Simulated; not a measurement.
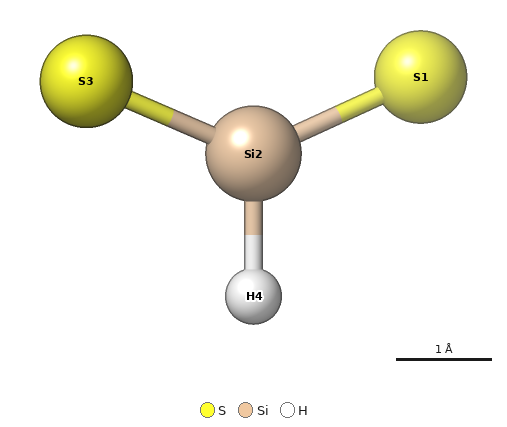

Fig. 1: The structure as given in the input (ball-and-stick view, seen at a tilt; atoms are numbered from 1 in the order of the input). Bond lengths as drawn: H–Si 1.50 Å and S–Si 1.99 Å.

Single-point calculation of SiHS2 (charge −1)

System: SiHS2, charge −1.
Method: RKS PBE-D4/def2-TZVPPD.

The geometry comes from this level: PBE0-D4/def2-TZVPD.

### Log
```
Functional definition: PBE
  name "PBE"
  cite "Perdew, Burke & Ernzerhof, Phys. Rev. Lett. 77, 3865 (1996) doi:10.1103/PhysRevLett.77.3865"
  parent pbe
  parameter kappa = 0.804
  parameter beta = 0.06672455060314922
  exchange = pbe_x(kappa = kappa, mu = beta*pi^2/3)
  correlation = pbe_c(beta = beta)
1000 factors; their error is unknown
mean field evaluation 1: about -29555.5714 eV, gradient 1.4e1 eV
mean field evaluation 2: about -29555.1227 eV, gradient 2.0e1 eV
mean field evaluation 4: about -29556.1437 eV, gradient 2.0e0 eV
mean field evaluation 8: about -29556.1244 eV, gradient 3.1e-2 eV
mean field evaluation 16: about -29556.1244 eV, gradient 6.4e-6 eV
mean field -29556.12443972 eV, -1086.1675392989 hartree, gradient 6.0e-6 eV, S^2 0.000000; 0 other end points of the search recorded, 0 dependent functions left out
reference -29556.12449007 eV, -1086.1675411492 hartree; 24, 24 occupied and 143, 143 virtual orbitals, 1000 factors
Total energy: -29556.26951076 eV, -1086.1728705614 hartree
```

This output came from the following input.

### Input
```yaml
crystal:
  periodic: [false, false, false]
  atoms:
    - {symbol: S, position_ang: [-1.814824, -0.808964, 0.051928]}
    - {symbol: Si, position_ang: [0.000189, 0.015086, -0.007504]}
    - {symbol: S, position_ang: [1.797554, -0.565840, 0.631922]}
    - {symbol: H, position_ang: [0.017081, 1.359718, -0.676346]}
basis:
  gaussian: {orbitals: "def2-TZVPPD.json"}
total_charge: -1
hamiltonian: {xc: pbe, dispersion: d4}
```

Run as:
```bash
dft run in.yaml --threads 2 --pin off --events-out ev --progress --plain --max-ram 4352MiB
```

### Summary

```tsv
quantity	value
outcome	converged
total energy	−29556.2695 eV
mean-field energy	−29556.1245 eV
dispersion energy	−0.1450 eV
SCF solution under orbital rotations	stable
hardware	2 threads of Arm Neoverse V1, 23 GiB of memory available, shared host
wall time	1.6 s (CPU time 3 s)
peak memory	0.2 GiB
```
